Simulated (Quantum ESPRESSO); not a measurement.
# Phonons of Pb with LDA, PBEsol and PBE

Lead (Pb) in the cubic space group Fm3̄m. Each set was computed in Quantum ESPRESSO at the lattice constants that its functional gives at zero pressure. All runs share their settings: phonons by linear response on a 4 × 4 × 4 mesh of wavevectors (a plane-wave cutoff of 844 eV and 12 × 12 × 12 k-points).

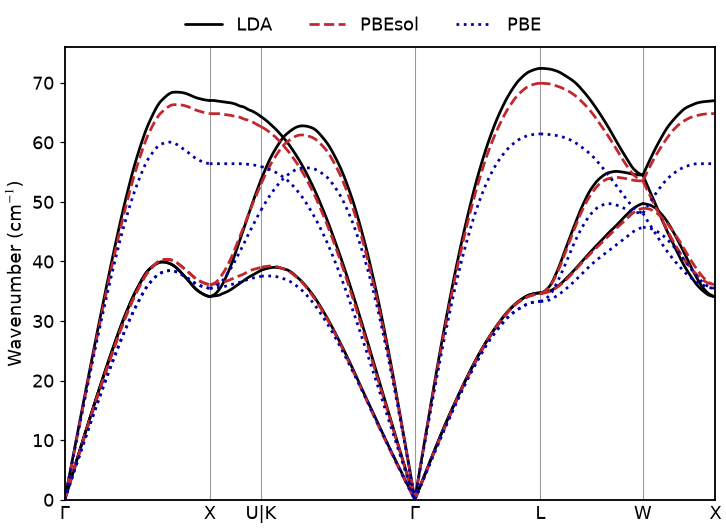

```
functional  lattice constants  highest frequency on the path
       LDA        a = 4.888 Å                      72.4 cm⁻¹
    PBEsol        a = 4.944 Å                      69.9 cm⁻¹
       PBE        a = 5.049 Å                      61.4 cm⁻¹
```

The larger the cell, the lower the top of the spectrum: from LDA to PBE the volume grows by 10.2 % and the highest frequency falls by 15.2 %. At X the lowest branch lies at 34.1 cm⁻¹ (LDA), 36.1 cm⁻¹ (PBEsol) and 35.5 cm⁻¹ (PBE).

Wall times in the study that this comes from, which may hold more runs than are used here (Pb, 1 atom, k-mesh 12×12×12, cutoff 62 Ry), on shared hosts:

| program | run | level | q-mesh | hardware | wall time |
| --- | --- | --- | --- | --- | --- |
| Quantum ESPRESSO's pw.x | SCF | LDA | – | 4 MPI ranks of Arm Neoverse V2 | 5 s |
| Quantum ESPRESSO's ph.x | phonons by linear response | LDA | 4×4×4 | 4 MPI ranks of Arm Neoverse V2 | 29 min |
| Quantum ESPRESSO's matdyn.x | phonon dispersion | LDA | 4×4×4 | 1 thread of Arm Neoverse V2 | 0.46 s |
| Quantum ESPRESSO's ph.x | phonons by linear response | PBEsol | 4×4×4 | 4 MPI ranks of Intel Xeon at 2.70GHz | 39 min |
| Quantum ESPRESSO's matdyn.x | phonon dispersion | PBEsol | 4×4×4 | 1 thread of Intel Xeon at 2.70GHz | 0.73 s |
| Quantum ESPRESSO's ph.x | phonons by linear response | PBE | 4×4×4 | 4 MPI ranks of Arm Neoverse V2 | 35 min |
| Quantum ESPRESSO's matdyn.x | phonon dispersion | PBE | 4×4×4 | 1 thread of Arm Neoverse V2 | 0.51 s |

Each time is that of one step. Some steps read the files of earlier runs, which need not all be listed here.

[This study's Quantum ESPRESSO runs used version 7.5.]
